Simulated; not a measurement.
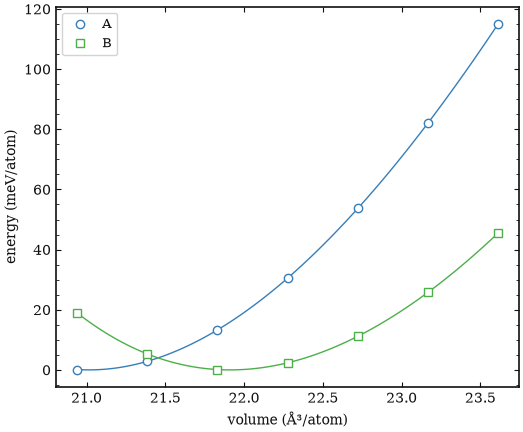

The figure compares two calculations of the energy against volume, each curve from its own zero. The first is for TePt, space group P6_3/mmc (No. 194).

The cell holds 4 atoms.

How it was computed, with an electronic-structure code: all-electron LAPW DFT, no spin polarisation; energies at scaled volumes of the given cell, shape and fractions fixed, counted from the fit's minimum, third-order Birch-Murnaghan fit. Level: LDA.

- k mesh: 7×7×5
- occupations: Fermi–Dirac
- smearing width: 0.05 eV
- potentials: all electron LAPW, scalar relativistic
- program settings: basis error eV/atom 0.002

In the second, the level changes from LDA to r2SCAN.

Q: Which of A and B is the second calculation, and what did the change do?

A: B. The equilibrium volume rises from 21.02 to 21.91 Å³/atom (+4.2 %) and the bulk modulus falls from 146 to 129 GPa (−12 %).

For LDA, limits of the calculation: the fit and the printed pressures don't fully agree, or the minimum lies near the end of the range; spin-orbit coupling left out, heavy elements; shape and atomic fractions are frozen while scaling, which makes layered, chain and framework solids too stiff.

For r2SCAN, limits of the calculation: spin-orbit coupling left out, heavy elements; shape and atomic fractions are frozen while scaling, which makes layered, chain and framework solids too stiff.

V0 and the bulk modulus come from third-order Birch–Murnaghan fits.

Wall times with 4 atoms in the input: LDA equation of state, 2 min; r2SCAN equation of state, 2.7 min. They ran on 2 threads of Intel Xeon Platinum 8259CL (Skylake/Cascade Lake). Each time covers all that its run computed. The hosts were shared with other jobs. The program was a development build.
